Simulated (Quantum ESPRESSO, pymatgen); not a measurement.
# Which functional gets the lattice constants of Na₂Te right?

Na₂Te in the cubic space group Fm3̄m; a = 7.300 Å, as measured (Inorganic Chemistry 31, 2127 (1992)). The cell and the atoms were relaxed at zero pressure with six functionals in Quantum ESPRESSO.

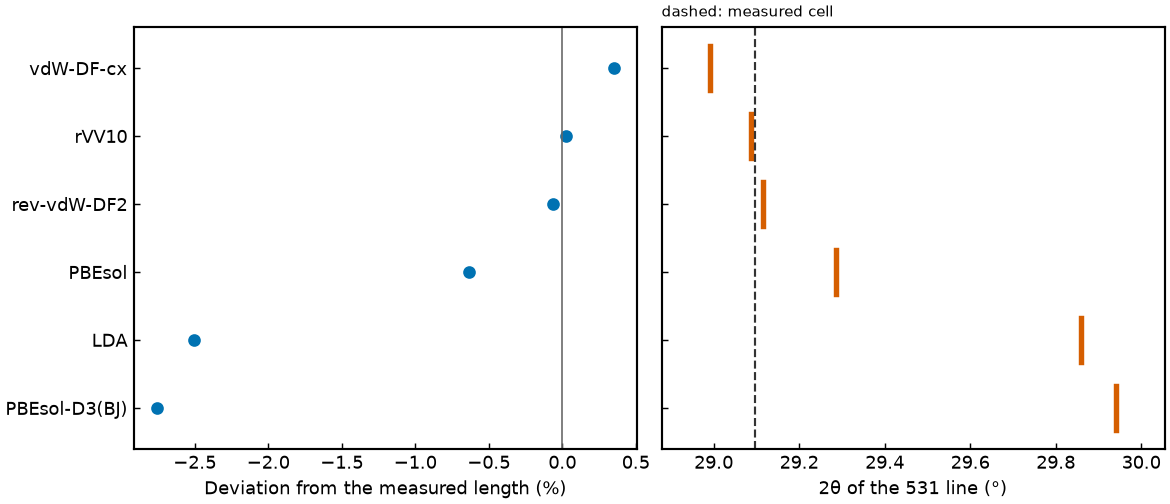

rVV10 comes closest to the measured volume (+0.1 %); PBEsol-D3(BJ) gives the smallest cell (−8.1 %) and vdW-DF-cx the largest (+1.1 %). The dispersion correction in PBEsol-D3(BJ) makes the cell's volume 6.3 % smaller than with PBEsol alone. In a powder pattern that matters: with X-rays of 0.6199 Å the (531) line stands at 29.10° for the measured cell and between 28.99° and 29.94° for the computed ones, a smaller cell giving the larger angle. The computed cells leave out thermal expansion and zero-point motion, which usually make a real cell slightly larger; the temperature of the measurement isn't recorded.

| functional | a (Å) | volume (%) |
| --- | --- | --- |
| measured | 7.300 |  |
| PBEsol-D3(BJ) | 7.099 | −8.1 |
| LDA | 7.117 | −7.3 |
| PBEsol | 7.254 | −1.9 |
| rev-vdW-DF2 | 7.295 | −0.2 |
| rVV10 | 7.302 | +0.1 |
| vdW-DF-cx | 7.326 | +1.1 |

Measured cost of the runs behind these results (Na2Te), on shared hosts:

| program | run | level | atoms | k-mesh | cutoff | hardware | wall time |
| --- | --- | --- | --- | --- | --- | --- | --- |
| pymatgen | X-ray powder pattern | – | – | – | – | 4 threads of Arm Neoverse V1 | 1.9 s |
| Quantum ESPRESSO's pw.x | cell relaxation | PBEsol | 3 | 8×8×8 | 544.2 eV | 4 MPI ranks of Arm Neoverse V1 | 34 s |
| Quantum ESPRESSO's pw.x | cell relaxation | LDA | 3 | 8×8×8 | 544.2 eV | 4 MPI ranks of Arm Neoverse V1 | 39 s |
| Quantum ESPRESSO's pw.x | cell relaxation | PBEsol-D3(BJ) | 3 | 8×8×8 | 544.2 eV | 4 MPI ranks of Arm Neoverse V1 | 41 s |
| Quantum ESPRESSO's pw.x | cell relaxation | vdW-DF-cx | 3 | 8×8×8 | 544.2 eV | 4 MPI ranks of Arm Neoverse V1 | 68 s |
| Quantum ESPRESSO's pw.x | cell relaxation | rVV10 | 3 | 8×8×8 | 544.2 eV | 4 MPI ranks of Arm Neoverse V1 | 42 s |
| Quantum ESPRESSO's pw.x | cell relaxation | rev-vdW-DF2 | 3 | 8×8×8 | 544.2 eV | 4 MPI ranks of Arm Neoverse V1 | 69 s |

[This study's Quantum ESPRESSO runs used version 7.5.]
